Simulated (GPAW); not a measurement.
Two runs on NaF (Villiaumite).

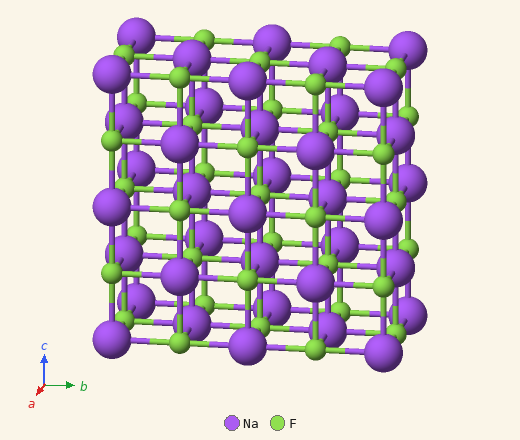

The structure (sodium purple, fluorine green). 1×2×2 conventional cells are drawn. Some periodic images of atoms are drawn too.

The database entry behind the starting cell differs from later determinations by our own check (0.1 to 0.3 % short, probably kX units), so it need not match the best structure at ambient conditions.

```xyz
2
Lattice="0.0000 2.3100 2.3100 2.3100 0.0000 2.3100 2.3100 2.3100 0.0000" Properties=species:S:1:pos:R:3 pbc="T T T"
Na    0.0000    0.0000    0.0000
F     2.3100    2.3100    2.3100
```

The cell and positions come from the Crystallography Open Database and are kept as given unless a step says otherwise.

The first (GPAW, G0W0 on PBE, PAW, 6×6×6 mesh, 170 bands, screening to 210 eV, Godby-Needs plasmon pole) moved the gap on the mesh from 6.38 eV to 10.59 eV.

**Question.** What gap does the second give (GPAW, one-shot HSE06 on PBE, PAW, 6×6×6 mesh, static)?

8.58 eV, that is −2.02 eV from the first. A hybrid holds a fixed share of exchange, and no screening is computed.

Wall times in the study that this comes from, which may hold more runs than are used here (GPAW, NaF, 2 atoms, cutoff 600 eV), all on 4 MPI ranks of Intel Xeon Platinum 8259CL at 2.50GHz (Skylake/Cascade Lake), shared host:

| run | level | k-mesh | bands | screening cutoff | frequencies | wall time |
| --- | --- | --- | --- | --- | --- | --- |
| SCF | PBE | 8×8×8 | – | – | – | 7 s |
| states at fixed density | PBE | 6×6×6 | 376 | – | – | 8.5 s |
| G0W0 | PBE | 6×6×6 | 170 | 210 eV | plasmon pole | 2 min |
| hybrid levels | HSE06 on PBE | 6×6×6 | – | – | – | 5.4 s |

Each time is that of one step. Some steps read the files of earlier runs, which need not all be listed here.

[Paths, hosts, dates, memory and timing lines, banners, echoed tables and standing remarks are left out of the program output.]

[Logs are printed without paths, hosts, clocks, repeated set-up lines and the standing remarks that a program may print on its own settings, such as how far it seeks lower states.]

[Runs of the session that timed out or met a known fault of the program may be left out.]

[Hosts, paths, dates, database ids (printed as entryN), source tags and the programs' standing remarks are cut or masked in the printed files.]
